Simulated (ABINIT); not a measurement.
# AgBr (Fm-3m): G0W0 with ABINIT, start to end, part 2 of 2

Aim: the G0W0 gap of AgBr (Fm-3m) on LDA, step by step.

ABINIT 10.8.3; LDA and many-body steps on it, plane waves. Known limits of the many-body steps: not at the basis limit; d shell near the gap, gap tends to lie low; no spin-orbit coupling; coarse k mesh.

So far. Step 2 (Ground state): The gap is indirect, with the least direct gap 1.93 eV higher. Step 3 (Bands along the symmetry lines): The gap is 0.374 eV, as in the run before at this level.

The database entry behind the starting cell differs from later determinations by our own check (about 0.6 % short of the room-temperature cell), so it need not match the best structure at ambient conditions.

## 4. Empty states on the mesh, 4×4×4 mesh, 162 bands

Level of this step: DFT, LDA, plane waves, norm-conserving pseudopotentials (ABINIT).

The sums over transitions need many empty states on a uniform mesh; this step solves for them.

run.abi

```
acell 3*1.0 Angstrom
rprim 
  -0.000000000000 2.870150000000 2.870150000000
  2.870150000000 0.000000000000 2.870150000000
  2.870150000000 2.870150000000 0.000000000000
ntypat 2
znucl 47 35
natom 2
typat 1 2
xred 
  0.000000000000 0.000000000000 0.000000000000
  0.500000000000 0.500000000000 0.500000000000
pp_dirpath "pseudos"
pseudos "Ag.upf, Br.upf"
ecut 39
ngkpt 4 4 4
nshiftk 1
shiftk 0 0 0
kptopt 1
chksymbreak 0
irdden 1
istwfk *1
nband 162
prtvol 0
optdriver 6
gwr_task "HDIAGO"
paral_kgb 0
occopt 1
indata_prefix "in"
outdata_prefix "out"
tmpdata_prefix "tmp"
```

Started as:

```bash
OMP_NUM_THREADS=1 mpirun -n 4 abinit run.abi > log
```

Numbers of over 12 decimals in the logs are rounded to 6 here.

Output:

```text
[banner, memory and clock lines left out]
.Version 10.8.3 of ABINIT. v10.8.2 released Aug 2026.

 Symmetries : space group Fm -3 m (#225); Bravais cF (face-center cubic)
[... echo of the input left out ...]
== DATASET  1 ==================================================================
-   mpi_nproc: 4, omp_nthreads: 1 (-1 if OMP is not activated)

--- !DatasetInfo
iteration_state: {dtset: 1, }
dimensions: {natom: 2, nkpt: 8, mband: 162, nsppol: 1, nspinor: 1, nspden: 1, mpw: 3727, }
cutoff_energies: {ecut:  39.0, pawecutdg:  -1.0, }
electrons: {nelect:   2.60000000E+01, charge:   0.00000000E+00, occopt:   1.00000000E+00, tsmear:   1.00000000E-02, }

.Using double precision arithmetic; gwpc =  8

- Reading GS density from: in_DEN

--- Pseudopotential description ------------------------------------------------
- Ag Generated using ONCVPSP code by D. R. Hamann
- 47.00000  19.00000  180309                  znucl, zion, pspdat
12 -1012 2 -1 1484                            pspcod,pspxc,lmax,lloc,mmax
     nproj     2     2     2
  pspatm : epsatm=   27.75151743
         --- l  ekb(1:nproj) -->
             0    9.563916   -0.377404
             1    3.385278   -0.142579
             2   -1.707172   -0.417657
 pspatm: atomic psp has been read  and splines computed

- Br Generated using ONCVPSP code by D. R. Hamann
- 35.00000   7.00000  180309                  znucl, zion, pspdat
12 -1012 2 -1 1084                            pspcod,pspxc,lmax,lloc,mmax
     nproj     2     2     2
  pspatm : epsatm=   10.24179696
         --- l  ekb(1:nproj) -->
             0    8.567727    0.916355
             1    5.485988    0.898697
             2    2.423121    0.400160
 pspatm: atomic psp has been read  and splines computed

   9.87826174E+02                                ecore*ucvol(ha*bohr**3)

 Total charge density [el/Bohr^3]
)     Maximum=    2.1437E+00  at reduced coord.    0.0000    0.0889    0.9111
)     Minimum=    2.1491E-03  at reduced coord.    0.5111    0.4889    0.4889
   Integrated=    2.6000E+01

 === KS gaps after direct diagonalization ===
 Indirect band gap semiconductor
 Fundamental gap:     0.374 (eV)
   VBM:     4.680 (eV) at k: [ 5.0000E-01,  0.0000E+00,  0.0000E+00]
   CBM:     5.054 (eV) at k: [ 0.0000E+00,  0.0000E+00,  0.0000E+00]
 Direct gap:         2.306 (eV) at k: [ 0.0000E+00,  0.0000E+00,  0.0000E+00]

== END DATASET(S) ==============================================================

 -outvars: echo values of variables after computation  --------
           etotal      0.0000000000E+00
            nband         162
             nkpt           8
          spgroup         225
 [... the other variables as echoed above ...]

 Calculation completed.
```

This step gave:

- gap: 0.3744 eV
- k of the valence top: 0.5, 0, 0
- k of the conduction bottom: 0, 0, 0
- least direct gap: 2.306 eV
- k points computed: 8
- lowest point of the top converged band, above the valence top: 110.2391 eV

On this mesh the gap is 0.374 eV.

## 5. Screening, 4×4×4 mesh, 154 bands, screening to 217.7 eV

The RPA dielectric matrix is built and inverted for each q.

This step: RPA screening on LDA, plane waves, norm-conserving pseudopotentials.

Edit run.abi of step 4 so:

```diff
@@ -20,10 +20,11 @@
 chksymbreak 0
-irdden 1
 istwfk *1
-nband 162
-prtvol 0
-optdriver 6
-gwr_task "HDIAGO"
-paral_kgb 0
 occopt 1
+irdwfk 1
+optdriver 3
+nband 154
+ecuteps 8
+inclvkb 2
+awtr 1
+symchi 1
 indata_prefix "in"
```

Output:

```text
.Version 10.8.3 of ABINIT. v10.8.2 released Aug 2026.

 Symmetries : space group Fm -3 m (#225); Bravais cF (face-center cubic)
[... echo of the input left out ...]
== DATASET  1 ==================================================================
-   mpi_nproc: 4, omp_nthreads: 1 (-1 if OMP is not activated)

--- !DatasetInfo
iteration_state: {dtset: 1, }
dimensions: {natom: 2, nkpt: 8, mband: 154, nsppol: 1, nspinor: 1, nspden: 1, mpw: 3727, }
cutoff_energies: {ecut:  39.0, pawecutdg:  -1.0, }
electrons: {nelect:   2.60000000E+01, charge:   0.00000000E+00, occopt:   1.00000000E+00, tsmear:   1.00000000E-02, }

 SCREENING: Calculation of the susceptibility and dielectric matrices

 Based on a program developped by R.W. Godby, V. Olevano, G. Onida, and L. Reining.
 Incorporated in ABINIT by V. Olevano, G.-M. Rignanese, and M. Torrent.
.Using double precision arithmetic ; gwpc =  8

[... cell and pseudopotentials left out ...]
--------------------------------------------------------------------------------

 ==== K-mesh for the wavefunctions ====
 Number of points in the irreducible wedge :     8
[... list of points left out ...]
 Together with 48 symmetry operations and time-reversal symmetry
 yields    64 points in the full Brillouin Zone.

 ==== Q-mesh for the screening function ====
 Number of points in the irreducible wedge :     8
[... list of points left out ...]
 Together with 48 symmetry operations and time-reversal symmetry
 yields    64 points in the full Brillouin Zone.

 setmesh: FFT mesh size selected  =    32x   32x   32
          total number of points  =        32768

 vcoul_init : cutoff-mode = AUXILIARY_FUNCTION
 q-points for optical limit:   1
     1)      0.000010    0.000020    0.000030

- screening: taking advantage of time-reversal symmetry
- Maximum band index for partially occupied states nbvw = 13
- Remaining bands to be divided among processors   nbcw = 141
- Number of bands treated by each node ~35

 Number of electrons calculated from density =   26.0000; Expected =   26.0000
 average of density, n =  0.081477
 r_s =    1.4310
 omega_plasma =   27.5342 [eV]

 calculating chi0 at frequencies [eV] :
  1    0.000000E+00    0.000000E+00
  2    0.000000E+00    2.753418E+01

--------------------------------------------------------------------------------
  q-point number  1        q = ( 0.000000, 0.000000, 0.000000) [r.l.u.]
--------------------------------------------------------------------------------
[... chi0 elements left out ...]
 For q-point:  0.000010 0.000020 0.000030
  dielectric constant =   7.7386
  dielectric constant without local fields =   8.3166

  Average fulfillment of the sum rule on Im[epsilon] for q-point    1 :     77.72  [%]
[... wings left out ...]
  q-point number  2        q = ( 0.250000, 0.000000, 0.000000) [r.l.u.]
--------------------------------------------------------------------------------
[... chi0 elements left out ...]
  Average fulfillment of the sum rule on Im[epsilon] for q-point    2 :     87.85  [%]

 [... 6 further q-points ...]
```

Numbers from this step:

```
ε∞ with local fields, on this mesh, along the program's q direction : 7.739
the same without local fields                                       : 8.317
plasma frequency                                                    : 27.53 eV
plane waves in the screening matrix                                 : 331
```

Local fields lower ε∞ by 7 %. On a Γ-centred mesh this coarse the value itself is usually too large, while a short band sum pulls it down.

## 6. Self-energy, 4×4×4 mesh, 154 bands, screening to 217.7 eV

The self-energy is evaluated for the states that the input lists, and the levels follow from it, in one-shot runs by the linearised quasiparticle equation.

This step: G0W0 on LDA, plane waves, norm-conserving pseudopotentials.

Edit run.abi of step 5 so:

```diff
@@ -23,8 +23,17 @@
 irdwfk 1
-optdriver 3
+optdriver 4
 nband 154
+gwcalctyp 0
+ecutsigx 39
+symsigma 1
+nkptgw 2
+kptgw 
+  0.5000000000 0.0000000000 0.0000000000
+  0.0000000000 0.0000000000 0.0000000000
+bdgw 
+  12 15
+  11 17
 ecuteps 8
-inclvkb 2
-awtr 1
-symchi 1
+irdscr 1
+ppmodel 1
 indata_prefix "in"
```

Output:

```text
.Version 10.8.3 of ABINIT. v10.8.2 released Aug 2026.

 Symmetries : space group Fm -3 m (#225); Bravais cF (face-center cubic)
[... echo of the input left out ...]
== DATASET  1 ==================================================================
-   mpi_nproc: 4, omp_nthreads: 1 (-1 if OMP is not activated)

--- !DatasetInfo
iteration_state: {dtset: 1, }
dimensions: {natom: 2, nkpt: 8, mband: 154, nsppol: 1, nspinor: 1, nspden: 1, mpw: 3727, }
cutoff_energies: {ecut:  39.0, pawecutdg:  -1.0, }
electrons: {nelect:   2.60000000E+01, charge:   0.00000000E+00, occopt:   1.00000000E+00, tsmear:   1.00000000E-02, }

 SIGMA: Calculation of the GW corrections

 Based on a program developped by R.W. Godby, V. Olevano, G. Onida, and L. Reining.
 Incorporated in ABINIT by V. Olevano, G.-M. Rignanese, and M. Torrent.
.Using double precision arithmetic ; gwpc =  8

[... cell and pseudopotentials left out ...]
--------------------------------------------------------------------------------

 ==== K-mesh for the wavefunctions ====
 Number of points in the irreducible wedge :     8
[... list of points left out ...]
 Together with 48 symmetry operations and time-reversal symmetry
 yields    64 points in the full Brillouin Zone.

 ==== Q-mesh for screening function ====
 Number of points in the irreducible wedge :     8
[... list of points left out ...]
 Together with 48 symmetry operations and time-reversal symmetry
 yields    64 points in the full Brillouin Zone.

 vcoul_init : cutoff-mode = AUXILIARY_FUNCTION
 q-points for optical limit:   1
     1)      0.000010    0.000020    0.000030
 setmesh: FFT mesh size selected  =    45x   45x   45
          total number of points  =        91125

 Number of electrons calculated from density =   26.0000; Expected =   26.0000
 average of density, n =  0.081477
 r_s =    1.4310
 omega_plasma =   27.5342 [eV]

 === KS Band Gaps ===
  >>>> For spin  1
   Minimum direct gap =   2.3059 [eV], located at k-point      :   0.0000  0.0000  0.0000
   Fundamental gap    =   0.3744 [eV], Top of valence bands at :   0.5000  0.0000  0.0000
                                       Bottom of conduction at :   0.0000  0.0000  0.0000
 SIGMA fundamental parameters:
 PLASMON POLE MODEL  1
 number of plane-waves for SigmaX                 3719
 number of plane-waves for SigmaC and W            331
 number of plane-waves for wavefunctions          3719
 number of bands                                   154
 number of independent spin polarizations            1
 number of spinorial components                      1
 number of k-points in IBZ                           8
 number of q-points in IBZ                           8
 number of symmetry operations                      48
 number of k-points in BZ                           64
 number of q-points in BZ                           64
 number of frequencies for dSigma/dE                 9
 frequency step for dSigma/dE [eV]                0.25
 number of omega for Sigma on real axis              0
 max omega for Sigma on real axis  [eV]           0.00
 zcut for avoiding poles [eV]                     0.10

 EPSILON^-1 parameters (SCR file):
 dimension of the eps^-1 matrix on file            331
 dimension of the eps^-1 matrix used               331
 number of plane-waves for wavefunctions          3719
 number of bands                                   154
 number of q-points in IBZ                           8
 number of frequencies                               2
 number of real frequencies                          1
 number of imag frequencies                          1

 matrix elements of self-energy operator (all in [eV])

 Perturbative Calculation

--- !SelfEnergy_ee
iteration_state: {dtset: 1, }
kpoint     : [   0.500,    0.000,    0.000, ]
spin       : 1
KS_gap     :    3.498
QP_gap     :    4.736
Delta_QP_KS:    1.238
data: !SigmaeeData |
     Band     E0 <VxcDFT>   SigX SigC(E0)      Z dSigC/dE  Sig(E)    E-E0       E
       12   4.680 -19.533 -23.873   3.306   0.794  -0.259 -20.354  -0.821   3.858
       13   4.680 -19.533 -23.873   3.306   0.794  -0.259 -20.354  -0.821   3.858
       14   8.177  -9.321  -4.844  -3.973   0.829  -0.206  -8.904   0.417   8.594
       15  11.049 -13.643  -7.409  -5.207   0.794  -0.259 -12.828   0.815  11.865

--- !SelfEnergy_ee
iteration_state: {dtset: 1, }
kpoint     : [   0.000,    0.000,    0.000, ]
spin       : 1
KS_gap     :    2.306
QP_gap     :    3.806
Delta_QP_KS:    1.500
data: !SigmaeeData |
     Band     E0 <VxcDFT>   SigX SigC(E0)      Z dSigC/dE  Sig(E)    E-E0       E
       11   2.748 -13.138 -16.629   2.294   0.794  -0.259 -14.090  -0.952   1.796
       12   2.748 -13.138 -16.629   2.294   0.794  -0.259 -14.090  -0.952   1.796
       13   2.748 -13.138 -16.629   2.294   0.794  -0.259 -14.090  -0.952   1.796
       14   5.054 -11.110  -6.661  -3.783   0.822  -0.216 -10.562   0.548   5.602
       15  14.535 -11.722  -6.604  -4.448   0.816  -0.225 -11.176   0.546  15.081
       16  14.535 -11.722  -6.604  -4.448   0.816  -0.225 -11.176   0.546  15.081
       17  14.535 -11.722  -6.604  -4.448   0.816  -0.225 -11.176   0.546  15.081

== END DATASET(S) ==============================================================
================================================================================

 -outvars: echo values of variables after computation  --------
           etotal      0.0000000000E+00
            nband         154
             nkpt           8
          spgroup         225
 [... the other variables as echoed above ...]

 Calculation completed.
```

Numbers from this step:

* G0W0 gap on the points computed: 1.744 eV
* starting gap on the mesh: 0.3744 eV
* k of the valence top: 0.5, 0, 0
* k of the conduction bottom: 0, 0, 0
* Z at the valence top: 0.794
* Z at the conduction bottom: 0.822
* least direct G0W0 gap on the computed points: 3.806 eV

The gap on the mesh goes from 0.37 eV to 1.74 eV, a correction of +1.37 eV.

Limits: finite bands, cutoff and mesh; d shell near the gap, gap tends to lie low; no spin-orbit coupling; coarse k mesh. v1 is the top filled band, c1 the lowest empty one. The levels before and after the correction (eV, zero at the valence-band top of each column):

```
           conduction bottom  valence top
Kohn-Sham               0.37         0.00
     G0W0               1.74         0.00
```

```
                     level  energy (eV)
Kohn-Sham  (0.5 0 0) v2-v1        0.000
Kohn-Sham     (0.5 0 0) c1        3.498
Kohn-Sham     (0.5 0 0) c2        6.370
Kohn-Sham          Γ v3-v1       -1.931
Kohn-Sham             Γ c1        0.374
Kohn-Sham          Γ c2-c4        9.855
     G0W0  (0.5 0 0) v2-v1        0.000
     G0W0     (0.5 0 0) c1        4.736
     G0W0     (0.5 0 0) c2        8.007
     G0W0          Γ v3-v1       -2.062
     G0W0             Γ c1        1.744
     G0W0          Γ c2-c4       11.223
```

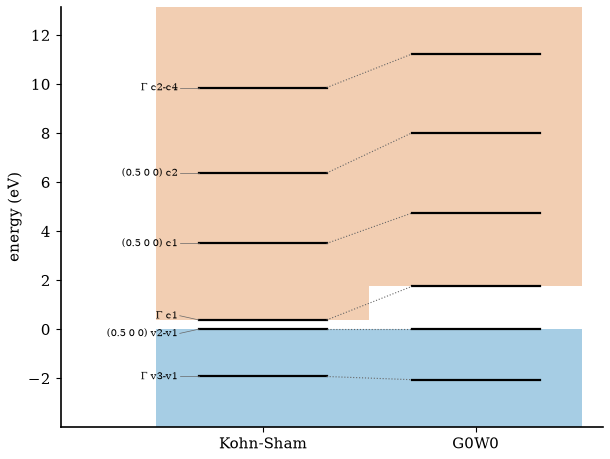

Levels before and after the correction. Shaded: valence and conduction bands.

## 8. What came out

```json
{
 "LDA gap": "0.37 eV, indirect",
 "G0W0 gap on the mesh": "1.74 eV",
 "GW settings": "4×4×4 mesh, 154 bands, screening to 217.7 eV, Godby-Needs plasmon pole",
 "known limits": "not at the basis limit; d shell near the gap, gap tends to lie low; no spin-orbit coupling; coarse k mesh"
}
```

What this shows: G0W0 moves the gap on the mesh from 0.37 eV to 1.74 eV (+1.37 eV), with Z of 0.79 and 0.82 at the edges. Local fields lower the RPA ε∞ on this mesh from 8.32 to 7.74; a Γ-centred mesh this coarse tends to raise both, most where the direct gap is narrow, while a short band sum lowers them. Only 2 of the mesh's irreducible points were corrected, so a valley elsewhere could overtake. Bands and cutoff are finite, so the gap is not at the basis limit. The miss can reach some tenths of an eV and take either sign; the mesh is an error of its own. In the G0W0 run levels were corrected at 2 k points alone, so a gap called «on the mesh» is the least over those, and an edge elsewhere would be missed. The 4×4×4 mesh is coarse for this cell, which bears on the long-range parts of exchange and screening. A d shell, filled or nearly so, lies near the gap. One-shot GW converges very slowly in bands there, not always from below, and on a semilocal start the gap tends to come out low; starts rich in exact exchange can overshoot instead. The many-body steps are scalar-relativistic: spin-orbit coupling is not in them.

[Paths, hosts, dates, memory and timing lines, banners, echoed tables and standing remarks are left out of the program output.]

[Logs are printed without paths, hosts, clocks, repeated set-up lines and the standing remarks that a program may print on its own settings, such as how far it seeks lower states.]

[Runs of the session that timed out or met a known fault of the program may be left out.]

[Hosts, paths, dates, database ids (printed as entryN), source tags and the programs' standing remarks are cut or masked in the printed files.]

[G0W0 gaps are taken among the corrected bands and points alone; a level outside them can change the order at an edge.]

[Where the unnamed code stands beside ABINIT at settings called matched, ABINIT's density can come from a denser mesh and the files from another edition; pairs whose starting gaps differed by over 0.03 eV were left out, so agreement reads better than it is.]
